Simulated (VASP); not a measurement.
# MgO (Periclase): dielectric tensor by level

Aim: the electronic dielectric tensor of MgO (Periclase) by several methods and functionals. The cell is of the rock-salt type, one of the forms listed for this formula. The start is a cell from a database of measured crystal structures.

Method: LDA; plane waves and PAW (Mg, O), in the first sound run; inputs show where later runs differ, in VASP 6.6.1.

Experimental background.

“Infrared Optical Properties of Ferropericlase (Mg1-xFexO): Experiment and Theory” (2007, arxiv:0704.2267) reports for MgO, rocksalt, by infrared reflectance, oscillator fit (wedged single crystal slab, 295 K): ε∞ (high-frequency dielectric constant) 2.95 ± 0.1.

The database entry behind the starting cell differs from later determinations by our own check (about 0.1 % long), so it need not match the best structure at ambient conditions.

**1. The starting structure**

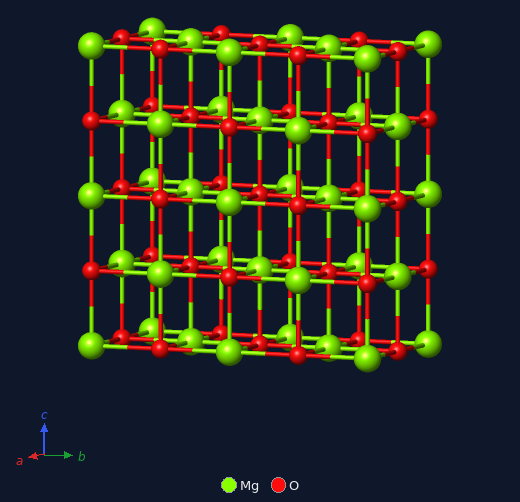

The starting structure, seen slightly off an axis (magnesium green, oxygen red). 1×2×2 cells are drawn. This picture shows the conventional cell, with its axes. Some periodic images of atoms are drawn too.

Structure file:

```
Mg O
1.0
     0.00000    2.10850    2.10850
     2.10850    0.00000    2.10850
     2.10850    2.10850    0.00000
Mg O
1 1
Direct
  0.00000 0.00000 0.00000
  0.50000 0.50000 0.50000
```

**2. Ground state**

A ground-state run shows first whether the cell has a gap, which the response steps need; its size sets how fine their mesh has to be.

The input, INCAR:

```
SYSTEM = MgO
PREC = Accurate
ENCUT = 520
EDIFF = 1E-07
NELM = 100
ISMEAR = 0
SIGMA = 0.01
LREAL = .FALSE.
ALGO = Normal
GGA = CA
NBANDS = 10
LORBIT = 11
LWAVE = .FALSE.
LCHARG = .FALSE.
KPAR = 4
```

The input, POSCAR:

```
MgO
1.0
    0.0000000000      2.1085000000      2.1085000000
    2.1085000000      0.0000000000      2.1085000000
    2.1085000000      2.1085000000      0.0000000000
Mg O
1 1
Direct
    0.0000000000      0.0000000000      0.0000000000
    0.5000000000      0.5000000000      0.5000000000
```

The input, KPOINTS:

```
Automatic mesh
0
Gamma
12 12 12
0 0 0
```

Potentials, in the order of the species: Mg and O (PBE family, release 64).

Started as:

```
$ mpirun -np 4 vasp_std
```

Log:

```text
[banner, memory and clock lines left out]
running    4 mpi-ranks, on    1 nodes
 distrk:  each k-point on    1 cores,    4 groups
 distr:  one band on    1 cores,    1 groups

 POSCAR found type information on POSCAR MgO
 POSCAR found :  2 types and       2 ions
|                                                                             |
|               ----> ADVICE to this user running VASP <----                  |
|                                                                             |
|     You enforced a specific xc type in the INCAR file but a different       |
|     [... a line on the potential file left out ...]
|     I HOPE YOU KNOW WHAT YOU ARE DOING!                                     |
|                                                                             |

 LDA part: xc-table for (Slater(with rela. corr.)+CA(PZ))
 , standard interpolation
 POSCAR, INCAR and KPOINTS ok, starting setup
 FFT: planning ... GRIDC
 FFT: planning ... GRID_SOFT
 FFT: planning ... GRID
 WAVECAR not read
 entering main loop
       N       E                     dE             d eps       ncg     rms          rms(c)
DAV:   1     0.130634331325E+02    0.13063E+02   -0.45435E+03  1616   0.709E+02
DAV:   2    -0.141033171350E+02   -0.27167E+02   -0.26677E+02  1632   0.140E+02
DAV:   3    -0.147248770916E+02   -0.62156E+00   -0.62104E+00  1702   0.191E+01
DAV:   4    -0.147262973364E+02   -0.14202E-02   -0.14202E-02  1602   0.103E+00
DAV:   5    -0.147263016972E+02   -0.43608E-05   -0.43608E-05  1608   0.568E-02    0.664E+00
DAV:   6    -0.133672539326E+02    0.13590E+01   -0.81847E+00  1466   0.167E+01    0.224E+00
DAV:   7    -0.133295180653E+02    0.37736E-01   -0.58599E-02  1546   0.226E+00    0.127E+00
DAV:   8    -0.133070678110E+02    0.22450E-01   -0.28358E-02  1462   0.186E+00    0.195E-01
DAV:   9    -0.133068762265E+02    0.19158E-03   -0.18374E-04  1652   0.112E-01    0.135E-01
DAV:  10    -0.133067451023E+02    0.13112E-03   -0.31799E-04  1522   0.165E-01    0.806E-03
DAV:  11    -0.133067443844E+02    0.71794E-06   -0.38709E-06  1564   0.115E-02    0.312E-03
DAV:  12    -0.133067443966E+02   -0.12275E-07   -0.12992E-07  1240   0.266E-03
   1 F= -.13306744E+02 E0= -.13306744E+02  d E =-.159440-103
```

The job ended after 8.8 s (4 MPI ranks of AMD EPYC 7R43, shared host; peak memory 0.43 GiB; 32 s of CPU time).

The logs omit lines about the potential files and the build; timing stands in the text.

Parts of OUTCAR (step 2):

```text
ion  position               nearest neighbor table
   1  0.000  0.000  0.000-   2 2.11   2 2.11   2 2.11   2 2.11   2 2.11   2 2.11
   2  0.500  0.500  0.500-   1 2.11   1 2.11   1 2.11   1 2.11   1 2.11   1 2.11

  LATTYP: Found a face centered cubic cell.
 ALAT       =     4.2170000000

 Subroutine GETGRP returns: Found 48 space group operations
 (whereof 48 operations were pure point group operations)

The static configuration has the point symmetry O_h .

 Found     72 irreducible k-points:

   k-points           NKPTS =     72   k-points in BZ     NKDIM =     72   number of bands    NBANDS=     10

   dimension x,y,z NGX =    24 NGY =   24 NGZ =   24
   dimension x,y,z NGXF=    48 NGYF=   48 NGZF=   48

   ENCUT  =  520.0 eV  38.22 Ry    6.18 a.u.   5.54  5.54  5.54*2*pi/ulx,y,z

   NELECT =       8.0000    total number of electrons

 k-points in reciprocal lattice and weights: Automatic mesh
   0.00000000  0.00000000  0.00000000       0.001
   0.08333333  0.00000000  0.00000000       0.005
   0.16666667  0.00000000  0.00000000       0.005
   0.25000000  0.00000000  0.00000000       0.005
   0.33333333  0.00000000  0.00000000       0.005
   0.41666667  0.00000000  0.00000000       0.005
   0.50000000  0.00000000  0.00000000       0.002
   0.08333333  0.08333333  0.00000000       0.003
   0.16666667  0.08333333  0.00000000       0.014
[...]
-0.33333333  0.50000000  0.16666667       0.007
  -0.25000000  0.50000000  0.25000000       0.003

 average (electrostatic) potential at core
       1 -34.4822       2 -69.5293

 E-fermi :   2.9468

 k-point     1 :       0.0000    0.0000    0.0000
  band No.  band energies     occupation
      1     -14.1829      2.00000
      2       2.7960      2.00000
      3       2.7960      2.00000
      4       2.7960      2.00000
      5       7.4393      0.00000
      6      18.3079      0.00000
      7      18.3079      0.00000
      8      18.3079      0.00000
      9      22.3108      0.00000
    ...

 k-point     2 :       0.0833    0.0000    0.0000
  band No.  band energies     occupation
      1     -14.1064      2.00000
      2       2.3207      2.00000
      3       2.7477      2.00000
      4       2.7477      2.00000
      5       7.8917      0.00000
      6      17.3687      0.00000
      7      18.4775      0.00000
      8      18.4775      0.00000
      9      23.3949      0.00000
    ...

 k-point     3 :       0.1667    0.0000    0.0000
  band No.  band energies     occupation
      1     -13.8892      2.00000
      2       1.2732      2.00000
      3       2.6189      2.00000
      4       2.6189      2.00000
      5       8.8451      0.00000
      6      16.0148      0.00000
      7      18.8761      0.00000
      8      18.8761      0.00000
      9      22.6637      0.00000
    ...

  Total       -0.7503735     -0.7503735     -0.7503735      0.0000000      0.0000000      0.0000000
  in kB      -64.1264615    -64.1264615    -64.1264615      0.0000000      0.0000000      0.0000000
  external PRESSURE =     -64.1264615 kB  Pullay stress =       0.0000000 kB

  energy-cutoff  :      520.00
  volume of cell :       18.75
      direct lattice vectors                 reciprocal lattice vectors
     0.000000000  2.108500000  2.108500000    -0.237135404  0.237135404  0.237135404
     2.108500000  0.000000000  2.108500000     0.237135404 -0.237135404  0.237135404
     2.108500000  2.108500000  0.000000000     0.237135404  0.237135404 -0.237135404

 POSITION                                       TOTAL-FORCE (eV/Angst)
 -----------------------------------------------------------------------------------
      0.00000      0.00000      0.00000        -0.000000      0.000000     -0.000000
      2.10850      2.10850      2.10850         0.000000     -0.000000      0.000000
 -----------------------------------------------------------------------------------
    total drift:                               -0.000000     -0.000000      0.000000

  FREE ENERGIE OF THE ION-ELECTRON SYSTEM (eV)
  ---------------------------------------------------
  free  energy   TOTEN  =       -13.3067443966 eV

  energy  without entropy=      -13.3067443966  energy(sigma->0) =      -13.30674440

 total charge
# of ion       s       p       d       tot
------------------------------------------
    1        0.152   0.183   0.082   0.416
    2        1.528   3.532   0.000   5.060
--------------------------------------------------
tot          1.680   3.715   0.082   5.477

[... 3 further parts left out ...]
```

The gap is read on the k-mesh alone, so it is an upper bound where the band edges lie off the mesh. The PAW data sets were made with PBE, though LDA sets exist; this is a small mismatch.

Numbers from this step:

- free energy (TOTEN): -13.31 eV
- Fermi energy: 2.947 eV
- pressure: -6.413 GPa
- gap on the k-mesh: 4.643 eV
- least direct gap on the k-mesh: 4.643 eV

The cell has a gap of 4.64 eV on this mesh and a pressure of -6.4 GPa, which holds the misfit of the given cell and coordinates with this functional, and any error of cutoff, mesh and data sets.

**3. DFPT at LDA**

Perturbation theory (LEPSILON) gives the dielectric tensor with local fields, and the Born charges.

The input, INCAR:

```
SYSTEM = MgO
PREC = Accurate
ENCUT = 520
EDIFF = 1E-08
NELM = 100
ISMEAR = 0
SIGMA = 0.01
LREAL = .FALSE.
ALGO = Normal
GGA = CA
NBANDS = 10
LWAVE = .FALSE.
LCHARG = .FALSE.
KPAR = 4
LEPSILON = .TRUE.
```

POSCAR is that of step 2.

KPOINTS is that of step 2.

Started as:

```
$ mpirun -np 4 vasp_std
```

Log:

```text
[banner, memory and clock lines left out]
running    4 mpi-ranks, on    1 nodes
 distrk:  each k-point on    1 cores,    4 groups
 distr:  one band on    1 cores,    1 groups

 POSCAR found type information on POSCAR MgO
 POSCAR found :  2 types and       2 ions
 [... a notice as in an earlier step ...]

 LDA part: xc-table for (Slater(with rela. corr.)+CA(PZ))
 , standard interpolation
 POSCAR, INCAR and KPOINTS ok, starting setup
 FFT: planning ... GRIDC
 FFT: planning ... GRID_SOFT
 FFT: planning ... GRID
 WAVECAR not read
 entering main loop
       N       E                     dE             d eps       ncg     rms          rms(c)
[... 11 cycles as in an earlier step ...]
DAV:  12    -0.133067443967E+02   -0.12368E-07   -0.13098E-07  1590   0.266E-03    0.683E-04
DAV:  13    -0.133067443946E+02    0.21101E-08   -0.48549E-09   862   0.802E-04
   1 F= -.13306744E+02 E0= -.13306744E+02  d E =-.168688-103
 Linear response reoptimize wavefunctions to high precision
DAV:   1    -0.133067443954E+02   -0.76648E-09   -0.16214E-10   946   0.132E-04
DAV:   2    -0.133067443954E+02   -0.15916E-11   -0.12101E-11   806   0.326E-05
 Linear response G [H, r] |phi>, progress :
  Direction:   1
       N       E                     dE             d eps       ncg     rms
RMM:   1    -0.320842913083E+02   -0.32084E+02    0.11539E+01  3190   0.500E+01
RMM:   2    -0.303640712343E+02    0.17202E+01   -0.67725E-01  2297   0.680E+00
RMM:   3    -0.303668528378E+02   -0.27816E-02   -0.43645E-03  2408   0.427E-01
RMM:   4    -0.303669108654E+02   -0.58028E-04   -0.49699E-05  2575   0.354E-02
RMM:   5    -0.303669112653E+02   -0.39991E-06   -0.38644E-07  2627   0.306E-03
RMM:   6    -0.303669112697E+02   -0.43850E-08   -0.60182E-08  2483   0.317E-04
 Linear response G [H, r] |phi>, progress :
  Direction:   2
       N       E                     dE             d eps       ncg     rms
RMM:   1    -0.305712970411E+02   -0.30571E+02    0.14326E+01  3165   0.494E+01
RMM:   2    -0.301533991991E+02    0.41790E+00   -0.71957E-01  2298   0.705E+00
RMM:   3    -0.301561713292E+02   -0.27721E-02   -0.39615E-03  2397   0.425E-01
RMM:   4    -0.301562259305E+02   -0.54601E-04   -0.54618E-05  2574   0.368E-02
RMM:   5    -0.301562264127E+02   -0.48217E-06   -0.31600E-07  2617   0.332E-03
RMM:   6    -0.301562264169E+02   -0.42513E-08    0.60459E-08  2484   0.334E-04
 Linear response G [H, r] |phi>, progress :
  Direction:   3
       N       E                     dE             d eps       ncg     rms
RMM:   1    -0.273159363202E+02   -0.27316E+02    0.56009E+01  3054   0.488E+01
RMM:   2    -0.256627097324E+02    0.16532E+01   -0.50416E-01  2253   0.577E+00
RMM:   3    -0.256642994003E+02   -0.15897E-02   -0.26137E-03  2359   0.344E-01
RMM:   4    -0.256643379856E+02   -0.38585E-04   -0.50235E-05  2476   0.320E-02
RMM:   5    -0.256643385030E+02   -0.51742E-06   -0.32634E-07  2508   0.290E-03
RMM:   6    -0.256643385111E+02   -0.80437E-08   -0.39513E-09  2291   0.299E-04
 Linear response to external field (no local field effect), progress :
  Direction:   1
       N       E                     dE             d eps       ncg     rms          rms(c)
RMM:   1    -0.133009373497E+00   -0.13301E+00   -0.41549E-01  3210   0.179E+00
RMM:   2    -0.133417063576E+00   -0.40769E-03   -0.99092E-04  2270   0.218E-01
RMM:   3    -0.133421103879E+00   -0.40403E-05   -0.29711E-06  2357   0.121E-02
RMM:   4    -0.133421119786E+00   -0.15907E-07   -0.16045E-08  2340   0.903E-04
RMM:   5    -0.133421119860E+00   -0.74108E-10   -0.12384E-10  1904   0.774E-05
 change of polarisation eV/A/(eV/A) component  1 :     0.267     0.086     0.024
 dielectric tensor                  component  1 :     3.576     0.832     0.236
 Linear response to external field (no local field effect), progress :
  Direction:   2
       N       E                     dE             d eps       ncg     rms          rms(c)
RMM:   1    -0.134764201007E+00   -0.13476E+00   -0.43113E-01  3157   0.178E+00
RMM:   2    -0.135238529551E+00   -0.47433E-03   -0.10606E-03  2253   0.221E-01
RMM:   3    -0.135244007287E+00   -0.54777E-05   -0.37673E-06  2357   0.132E-02
RMM:   4    -0.135244030924E+00   -0.23637E-07   -0.20928E-08  2358   0.100E-03
RMM:   5    -0.135244031069E+00   -0.14439E-09   -0.14740E-10  1937   0.873E-05
 change of polarisation eV/A/(eV/A) component  2 :     0.086     0.270    -0.041
 dielectric tensor                  component  2 :     0.832     3.611    -0.397
 Linear response to external field (no local field effect), progress :
  Direction:   3
       N       E                     dE             d eps       ncg     rms          rms(c)
RMM:   1    -0.822569266543E-01   -0.82257E-01   -0.21288E-01  3122   0.138E+00
RMM:   2    -0.828346962843E-01   -0.57777E-03   -0.61579E-04  2262   0.163E-01
RMM:   3    -0.828370384063E-01   -0.23421E-05   -0.19269E-06  2319   0.906E-03
RMM:   4    -0.828370492464E-01   -0.10840E-07   -0.11078E-08  2234   0.703E-04
RMM:   5    -0.828370493133E-01   -0.66970E-10   -0.75253E-11  1769   0.631E-05
 change of polarisation eV/A/(eV/A) component  3 :     0.024    -0.041     0.166
 dielectric tensor                  component  3 :     0.236    -0.397     2.599
 Linear response to external field, progress :
  Direction:   1
       N       E                     dE             d eps       ncg     rms          rms(c)
RMM:   1    -0.116770744111E+00   -0.11677E+00   -0.35411E-01  7109   0.165E+00
RMM:   2    -0.117163415481E+00   -0.39267E-03   -0.88187E-04  5097   0.199E-01    0.539E-01
RMM:   3    -0.114324471878E+00    0.28389E-02   -0.12427E-03  5072   0.267E-01    0.315E-01
RMM:   4    -0.118571754085E+00   -0.42473E-02   -0.21754E-03  5063   0.365E-01    0.253E-02
RMM:   5    -0.118926450701E+00   -0.35470E-03   -0.18538E-05  5339   0.381E-02    0.491E-03
RMM:   6    -0.118986676854E+00   -0.60226E-04   -0.10247E-07  5484   0.281E-03    0.196E-03
RMM:   7    -0.118995773281E+00   -0.90964E-05   -0.40907E-08  5313   0.159E-03    0.142E-04
RMM:   8    -0.118996672775E+00   -0.89949E-06   -0.83356E-10  5231   0.238E-04    0.437E-05
RMM:   9    -0.118996693774E+00   -0.20999E-07   -0.42658E-12  3361   0.366E-05    0.799E-06
 change of polarisation eV/A/(eV/A) component  1 :     0.222     0.046     0.017
 dielectric tensor                  component  1 :     3.145     0.448     0.162
 Linear response to external field, progress :
  Direction:   2
       N       E                     dE             d eps       ncg     rms          rms(c)
RMM:   1    -0.116639666173E+00   -0.11664E+00   -0.35279E-01  7135   0.165E+00
RMM:   2    -0.117163439477E+00   -0.52377E-03   -0.89199E-04  5102   0.201E-01    0.539E-01
RMM:   3    -0.114324614304E+00    0.28388E-02   -0.12423E-03  5074   0.267E-01    0.315E-01
RMM:   4    -0.118571671868E+00   -0.42471E-02   -0.21751E-03  5067   0.365E-01    0.253E-02
RMM:   5    -0.118926509253E+00   -0.35484E-03   -0.18505E-05  5341   0.380E-02    0.491E-03
RMM:   6    -0.118986759694E+00   -0.60250E-04   -0.10223E-07  5481   0.280E-03    0.196E-03
RMM:   7    -0.118995782124E+00   -0.90224E-05   -0.40894E-08  5309   0.159E-03    0.145E-04
RMM:   8    -0.118996651267E+00   -0.86914E-06   -0.88014E-10  5263   0.245E-04    0.442E-05
RMM:   9    -0.118996663739E+00   -0.12472E-07   -0.75033E-12  3352   0.372E-05    0.802E-06
 change of polarisation eV/A/(eV/A) component  2 :     0.036     0.222    -0.003
 dielectric tensor                  component  2 :     0.345     3.145    -0.028
 Linear response to external field, progress :
  Direction:   3
       N       E                     dE             d eps       ncg     rms          rms(c)
RMM:   1    -0.116620091617E+00   -0.11662E+00   -0.35260E-01  7133   0.165E+00
RMM:   2    -0.117163438594E+00   -0.54335E-03   -0.89352E-04  5102   0.201E-01    0.539E-01
RMM:   3    -0.114324504289E+00    0.28389E-02   -0.12426E-03  5074   0.267E-01    0.315E-01
RMM:   4    -0.118571775952E+00   -0.42473E-02   -0.21758E-03  5068   0.365E-01    0.253E-02
RMM:   5    -0.118926558179E+00   -0.35478E-03   -0.18547E-05  5339   0.381E-02    0.491E-03
RMM:   6    -0.118986712361E+00   -0.60154E-04   -0.10214E-07  5486   0.280E-03    0.196E-03
RMM:   7    -0.118995808079E+00   -0.90957E-05   -0.40866E-08  5306   0.159E-03    0.144E-04
RMM:   8    -0.118996588384E+00   -0.78030E-06   -0.86480E-10  5284   0.244E-04    0.442E-05
RMM:   9    -0.118996657144E+00   -0.68761E-07   -0.73489E-12  3359   0.371E-05    0.804E-06
 change of polarisation eV/A/(eV/A) component  3 :     0.005     0.026     0.222
 dielectric tensor                  component  3 :     0.045     0.247     3.145
 Born effective charges drift removed
```

The job ended after 81 s (4 MPI ranks; peak memory 0.7 GiB).

OUTCAR, selected parts (step 3):

```text
The static configuration has the point symmetry O_h .

 Found     72 irreducible k-points:

   NELECT =       8.0000    total number of electrons

  Total       -0.7502293     -0.7502293     -0.7502293      0.0000000     -0.0000000      0.0000000
  in kB      -64.1141342    -64.1141342    -64.1141342      0.0000000     -0.0000000      0.0000000
  external PRESSURE =     -64.1141342 kB  Pullay stress =       0.0000000 kB

 POSITION                                       TOTAL-FORCE (eV/Angst)
 -----------------------------------------------------------------------------------
      0.00000      0.00000      0.00000         0.000000     -0.000000      0.000000
      2.10850      2.10850      2.10850        -0.000000      0.000000     -0.000000
 -----------------------------------------------------------------------------------
    total drift:                               -0.000000     -0.000000      0.000000

 MACROSCOPIC STATIC DIELECTRIC TENSOR (including local field effects in DFT)
 ------------------------------------------------------
           3.144906     0.000000    -0.000000
           0.000000     3.144906     0.000000
          -0.000000     0.000000     3.144906
 ------------------------------------------------------

 PIEZOELECTRIC TENSOR (including local field effects)  for field in x, y, z        (C/m^2)
          XX          YY          ZZ          XY          YZ          ZX
  --------------------------------------------------------------------------------
  x     0.00000     0.00000     0.00000     0.00000     0.00000     0.00000
  y     0.00000     0.00000     0.00000     0.00000     0.00000     0.00000
  z     0.00000     0.00000     0.00000     0.00000     0.00000     0.00000

 BORN EFFECTIVE CHARGES (including local field effects) (in |e|, cummulative output)
 ---------------------------------------------------------------------------------
 ion    1
    1     1.96680     0.00000     0.00000
    2    -0.00000     1.96680     0.00000
    3     0.00000     0.00000     1.96680
 ion    2
    1    -1.96680    -0.00000     0.00000
    2     0.00000    -1.96680     0.00000
    3     0.00000     0.00000    -1.96680

[... 8 parts as in an earlier step ...]

[... 1 further part left out ...]
```

Energies printed during the response cycles are not total energies of the cell.

Numbers from this step:

| Item | Value |
| --- | --- |
| pressure | -6.411 GPa |

Electronic dielectric tensor with local fields:

```
3.14 0.00 0.00
0.00 3.14 0.00
0.00 0.00 3.14
```

Born effective charge (e), principal values of the symmetric part by kind of site:

```tsv
atom	atoms with these values	low	middle	high	mean
Mg1	1	1.97	1.97	1.97	1.97
O2	1	-1.97	-1.97	-1.97	-1.97
```

In full for Mg1:

```
1.97 0.00 0.00
0.00 1.97 0.00
0.00 0.00 1.97
```

The mean electronic (clamped-ion) dielectric constant is 3.14.

(Continued in part 2 of 3.)

[Lines on the potential files, build, host, timing and source positions are cut from VASP's logs without a mark.]

[Logs are printed without paths, hosts, clocks, repeated set-up lines and the standing remarks that a program may print on its own settings, such as how far it seeks lower states.]

[Hosts, paths, dates, database ids (printed as entryN), source tags and the programs' standing remarks are cut or masked in the printed files.]
